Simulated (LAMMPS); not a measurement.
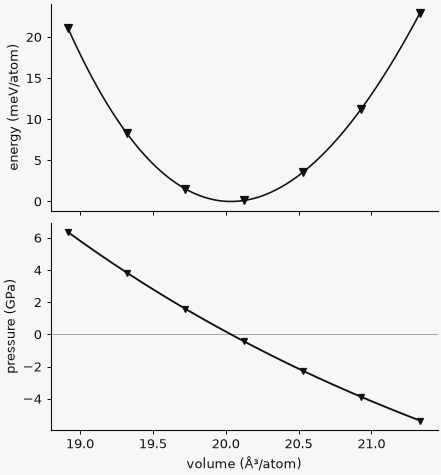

Plotted: energy and pressure against volume for Si, space group P6_3/mmc (No. 194).

Starting cell:
```
CELL_PARAMETERS angstrom
3.83132 0.00000 0.00000
-1.91566 3.31802 0.00000
0.00000 0.00000 6.33262
ATOMIC_POSITIONS crystal
Si 0.66667 0.33333 0.93699
Si 0.33333 0.66667 0.43699
Si 0.66667 0.33333 0.56301
Si 0.33333 0.66667 0.06301
```

Computed with LAMMPS 22 Jul 2025 update 4: interatomic potential or force field; energies at scaled volumes of the given cell, shape and fractions fixed unless a setting frees them, counted from the fit's minimum, third-order Birch-Murnaghan fit.

method Tersoff; potentials SiC.tersoff.zbl.

### What equilibrium volume and bulk modulus follow from the curve?

A third-order Birch–Murnaghan fit gives V0 = 20.04 Å³/atom, B0 = 97.7 GPa and B′ = 4.3.

### Read off the course of the pressure.

It falls from 6.35 GPa at volume 18.92 Å³/atom to −5.35 GPa at 21.33 Å³/atom, and changes sign near 20.04 Å³/atom.

Limits of the calculation: shape and atomic fractions are frozen while scaling, which makes layered, chain and framework solids too stiff.

The computed values:

```csv
volume (Å³/atom),energy (meV/atom),pressure (GPa)
18.92,21.06,6.35
19.32,8.31,3.84
19.72,1.53,1.59
20.13,0.12,-0.43
20.53,3.53,-2.25
20.93,11.27,-3.88
21.33,22.90,-5.35
```

Timing: the LAMMPS run behind this needed 0.09 s on one thread of Arm Neoverse V1. The command was `lmp -in in.lammps -log none -nocite`. The host was shared with other jobs, which can slow a run.
